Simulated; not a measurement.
# Cost against accuracy in the optics of ZnH2S2 (model structure), part 2 of 2

Aim: to see which settings the spectrum of ZnH2S2 (model structure) depends on, and what each costs. The structure is a model built here, which may or may not match a known phase.

DFT, PBE, plane-wave PAW, default files, scalar-relativistic, independent-particle optical response without local fields.

So far. Step 4 (Sum at the mesh points, 11×11×1): The static polarisability stays at 2.04 Å and the least direct gap stays at 2.87 eV, in 42 % of the base run's time. Step 5 (Cutoff, 300 eV): The static polarisability goes from 2.04 to 2.03 Å, the least direct gap goes from 2.87 to 2.88 eV, the onset goes from 2.87 to 2.88 eV and the strongest peak hardly moves (5.300 to 5.305 eV), in 77 % of the base run's time.

**7. Uniaxial strain, x +4.0 %**

Deforming the cell changes overlaps and with them gaps and oscillator strengths.

input.yaml

```yaml
crystal:
  lattice:
    - [4.0557897262, -2.8e-09, 0.0]
    - [-2.0278948605, 3.3773239777, 0.0]
    - [0.0, 0.0, 20.1]
  atoms:
    - { symbol: Zn, position: [0.3333333333, 0.6666666667, 0.5] }
    - { symbol: S, position: [0.0, 0.0, 0.5595810355] }
    - { symbol: S, position: [0.6666666667, 0.3333333333, 0.4404189645] }
    - { symbol: H, position: [0.0, 0.0, 0.6269864253] }
    - { symbol: H, position: [0.6666666667, 0.3333333333, 0.3730135747] }
kpoints:
  mp_grid: { grid: [8, 8, 1] }
scf:
  occupations: { method: fixed }
hamiltonian:
  xc: pbe
  pseudopotentials: { kind: paw }
output:
  optics:
    e_range: [0, 20]
    de: 0.05
    sigma: 0.05
    nscf_kmesh: { grid: [12, 12, 1] }
    bands: { spectra_wanted_up_to: 20 }
```

On the command line:

```
$ dft run input.yaml --threads 4 --pin off --max-ram 8192MiB --backend cpu --events-out ev --progress --plain --runs-dir out
```

Numbers of over 12 decimals in the logs are rounded to 6 here.

The log of the run:

```text
[...]
Crystal: 5 atoms, lattice volume = 275.324 Å³
Basis set: ecut = 420 eV, 5411 PW (Γ)
Bands: 18, of which v1, the nominal top of the filled ones, is band 13 counted from 1 (12 counted from 0)
[...]
k-points: 21 of 64
[...]
SCF 1 converged in 10 iterations: F = -5156.116428 eV  dr2 = 1.49e-12
[...]
SCF converged after 10 iterations
Free energy (F): -5156.116428 eV
[...]
Fermi energy:    -2.336053 eV
[...]
(head of the table of spectra)
# eps_inf(xx yy zz) = 2.284375 2.273032 2.093998
# eps_inf_bands = all
# eps_inf_summed_bands(xx yy zz) = 2.271692 2.260364 2.082379
# eps_inf_completed(xx yy zz) = 2.284375 2.273032 2.093998
# k_sum = mesh_cells
# eps2_relative_error = 0.0005
# eps_inf_relative_error = 0.0041
# f_sum_n_eff(xx yy zz) = 14.958984 14.964418 15.426950 of n_electrons = 26.000000
# f_sum_n_eff_momentum_only(xx yy zz) = 17.925955 17.943935 18.423501
# n_bands = 98
# n_bands_set_by = photon_energy
# valid_up_to_ev = 26.405374
# evaluated_top_ev = 41.550000
# all_electron_strengths = true
# band_completion = completed
# lanczos_steps = 6
# wanted_up_to_ev = 20.000000
# change_inside_cells = 0.0003 (estimated)
```

Run time: 39 s. Hardware: 4 threads of AMD EPYC 7R43, shared host; peak memory 1.7 GiB.

This step gave:

```
static polarisability along x                         : 2.054 Å
onset (0.5 % absorbance, or the direct gap if higher) : 2.752 eV
strongest absorbance peak                             : 5.160 eV
peak absorbance                                       : 21.60 %
least direct gap on the mesh                          : 2.747 eV
bands summed                                          : 98
spectra valid up to                                   : 26.41 eV
electrons in the f-sum                                : 14.96
```

The atoms keep their fractional positions in the strained cell; they aren't relaxed.

The static polarisability goes from 2.04 to 2.05 Å, the least direct gap goes from 2.87 to 2.75 eV, the onset goes from 2.87 to 2.75 eV and the strongest peak goes from 5.30 to 5.16 eV, at 2.2 times the base run's time.

**8. Scissors of 0.8 eV**

A scissors shift moves all empty bands up rigidly, as a cheap stand-in for the quasiparticle correction.

Edit input.yaml of step 7 so:

```diff
@@ -2,4 +2,4 @@
   lattice:
-    - [4.0557897262, -2.8e-09, 0.0]
-    - [-2.0278948605, 3.3773239777, 0.0]
+    - [3.8997978137, -2.8e-09, 0.0]
+    - [-1.9498989044, 3.3773239777, 0.0]
     - [0.0, 0.0, 20.1]
@@ -23,2 +23,3 @@
     sigma: 0.05
+    scissors: 0.8
     nscf_kmesh: { grid: [12, 12, 1] }
```

The log of the run:

```text
[...]
Crystal: 5 atoms, lattice volume = 264.735 Å³
Basis set: ecut = 420 eV, 5227 PW (Γ)
Bands: 18, of which v1, the nominal top of the filled ones, is band 13 counted from 1 (12 counted from 0)
[...]
k-points: 10 of 64
[...]
SCF 1 converged in 10 iterations: F = -5156.142775 eV  dr2 = 5.91e-13
[...]
SCF converged after 10 iterations
Free energy (F): -5156.142775 eV
[...]
Fermi energy:    -2.170472 eV
[...]
(head of the table of spectra)
# eps_inf(xx yy zz) = 2.126712 2.126712 2.023068
# eps_inf_bands = all
# eps_inf_summed_bands(xx yy zz) = 2.113348 2.113348 2.010947
# eps_inf_completed(xx yy zz) = 2.126712 2.126712 2.023068
# k_sum = mesh_cells
# eps2_relative_error = 0.0005
# eps_inf_relative_error = 0.0042
# f_sum_n_eff(xx yy zz) = 14.891509 14.891509 15.380624 of n_electrons = 26.000000
# f_sum_n_eff_momentum_only(xx yy zz) = 17.836719 17.836719 18.357730
# n_bands = 91
# n_bands_set_by = photon_energy
# valid_up_to_ev = 25.984245
# evaluated_top_ev = 41.600000
# all_electron_strengths = true
# band_completion = completed
# lanczos_steps = 6
# wanted_up_to_ev = 20.000000
# change_inside_cells = 0.0003 (estimated)
```

Wall time 18 s (4 threads); peak memory 1.4 GiB.

Numbers from this step:

- static polarisability along x: 1.802 Å
- onset (0.5 % absorbance, or the direct gap if higher): 3.666 eV
- strongest absorbance peak: 6.100 eV
- peak absorbance: 29.15 %
- least direct gap on the mesh: 3.666 eV
- bands summed: 91
- spectra valid up to: 25.98 eV
- electrons in the f-sum: 14.89

The absorbance of the free sheet has structure finer than the step of the table below, so its rows give means over 1 eV, whole bins alone (the curve runs from 0 to 20 eV). Peaks (eV: height): base run 5.3: 26.6, 6.6: 16.3, 10.8: 9.33, 13.5: 9.86; scissors of 0.8 eV 6.1: 29.2, 7.4: 17.9, 11.6: 9.95, 14.3: 10.4.

The runs together. Absorbance of the free sheet against photon energy; means over each step:

| photon energy (eV) | base run (%) | scissors of 0.8 eV (%) |
| --- | --- | --- |
| 2 | 0 | 0 |
| 3 | 1.28 | 0 |
| 4 | 3.67 | 2.08 |
| 5 | 10.8 | 5.48 |
| 6 | 8.19 | 12.9 |
| 7 | 11.8 | 10.1 |
| 8 | 9.81 | 11.7 |
| 9 | 8.67 | 10.8 |
| 10 | 8.68 | 9.24 |
| 11 | 6.26 | 8.80 |
| 12 | 6.19 | 6.53 |
| 13 | 7.21 | 6.85 |
| 14 | 4.65 | 7.65 |
| 15 | 3.24 | 4.04 |
| 16 | 2.93 | 3.40 |
| 17 | 3.34 | 3.26 |
| 18 | 2.40 | 3.15 |
| 19 | 2.22 | 2.49 |

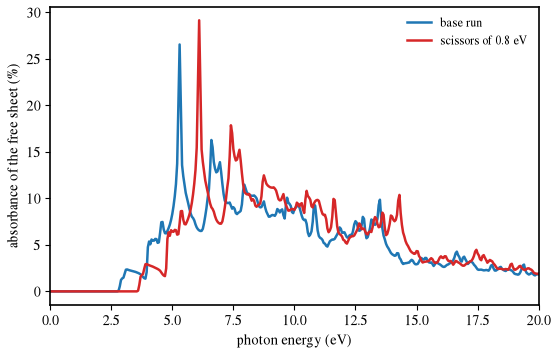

Absorbance of the free sheet against photon energy.

The static polarisability goes from 2.04 to 1.80 Å, the least direct gap goes from 2.87 to 3.67 eV, the onset goes from 2.87 to 3.67 eV and the strongest peak goes from 5.30 to 6.10 eV, at about the same cost.

**9. Cost and result**

Missteps, static runs and runs along another axis are left out of this table.

Times are for 4 threads of AMD EPYC 7R43, shared host. Results by setting:

| no. | run | static polarisability along x (Å) | least direct gap on the mesh (eV) | time | memory (GiB) |
| --- | --- | --- | --- | --- | --- |
| 1 | spectrum | 2.038 | 2.866 | 18 s | 1.4 |
| 2 | sum at the mesh points, 11×11×1 (k not converged) | 2.039 | 2.866 | 7.4 s | 0.74 |
| 3 | cutoff, 300 eV | 2.028 | 2.883 | 14 s | 1.0 |
| 4 | uniaxial strain, x +4.0 % | 2.054 | 2.747 | 39 s | 1.7 |
| 5 | scissors of 0.8 eV | 1.802 | 3.666 | 18 s | 1.4 |

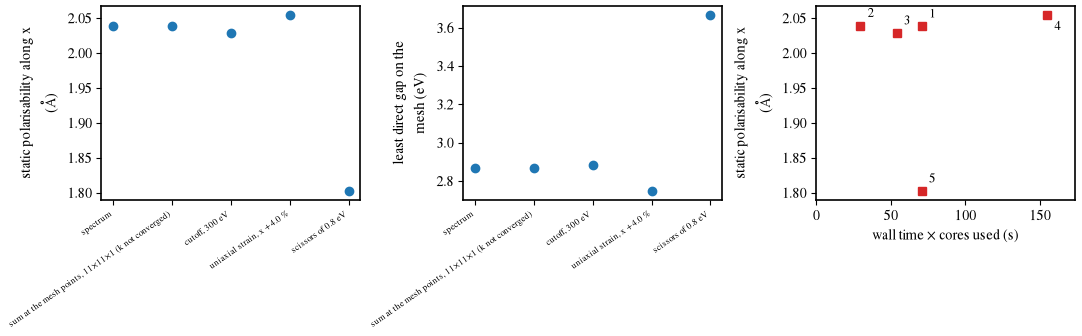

The series as plots; the last panel sets the first result against cost, with the runs numbered as in the table.

**10. Results**

```
static polarisability along x                         : 2.04 Å
onset (0.5 % absorbance, or the direct gap if higher) : 2.87 eV
strongest absorbance peak                             : 5.30 eV
peak absorbance                                       : 26.6 %
```

The static polarisability, missteps apart, moves most in “scissors of 0.8 eV” (-12 %). It changes by under 1 % in “uniaxial strain, x +4.0 %”, “cutoff, 300 eV” and “sum at the mesh points, 11×11×1”. In the base run the highest peak of the absorbance is 26.6 % of normally incident light, at 5.30 eV (E ∥ x, up to 20 eV). Across the runs of step 9 the static polarisability along x runs from 1.80 Å (scissors of 0.8 eV) to 2.05 Å (uniaxial strain, x +4.0 %), while the wall time spans a factor of 5.2. Excitons and phonon-assisted transitions are missing, and so are local fields; PBE gaps are as a rule too small, which pulls the onset down and the polarisability up. In the base run ε includes the program's bounded estimate of what the bands above those summed add. In the base run the cell is 20.1 Å high, and the in-plane polarisability is (ε − 1) times that height over 4π; a run in another cell uses its own height.

[Logs are printed without paths, hosts, clocks, repeated set-up lines and the standing remarks that a program may print on its own settings, such as how far it seeks lower states.]

[Hosts, paths, dates, database ids (printed as entryN), source tags and the programs' standing remarks are cut or masked in the printed files.]
